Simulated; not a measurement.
# Phonon dispersion of Zn

Zinc (Zn, space group P6₃/mmc, No. 194); a = 2.596 Å and c = 4.880 Å. The phonons were computed with PBEsol from force constants that density-functional perturbation theory gave on 6 × 6 × 2 wavevectors (a plane-wave cutoff of 420 eV and 24 × 24 × 10 k-points), at the computed lattice constants. The density of states is smoothed a little.

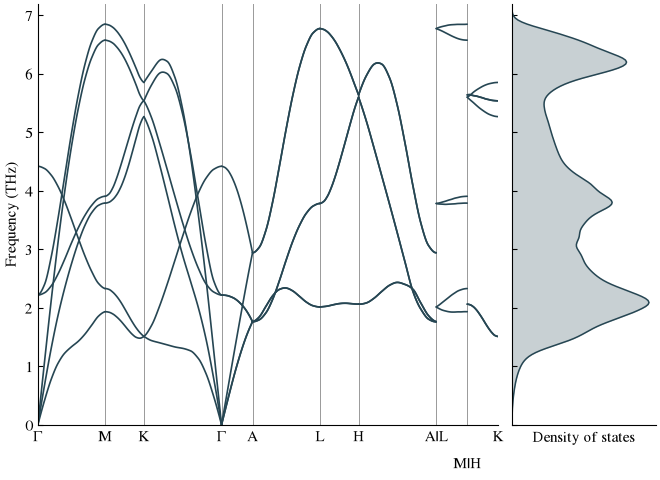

## Questions

1. How many atoms does the primitive cell hold, judging by the number of branches?
2. Which of the acoustic branches coincide along a line from Γ?
3. What is the highest frequency on the path, in THz and in cm⁻¹?

## Answers

1. Two: there are 6 branches, three for each atom.
2. Along Γ–A, for example, the two lowest branches coincide: they are the transverse acoustic pair, which reaches 1.76 THz at A.
3. 6.85 THz, which is 228 cm⁻¹.

Run time: 9.7 min on 8 threads of Intel Xeon at 2.70GHz, shared host (DFPT phonons, PBEsol, Zn, 2 atoms, k-mesh 24×24×10, cutoff 420 eV, q-mesh 6×6×2).
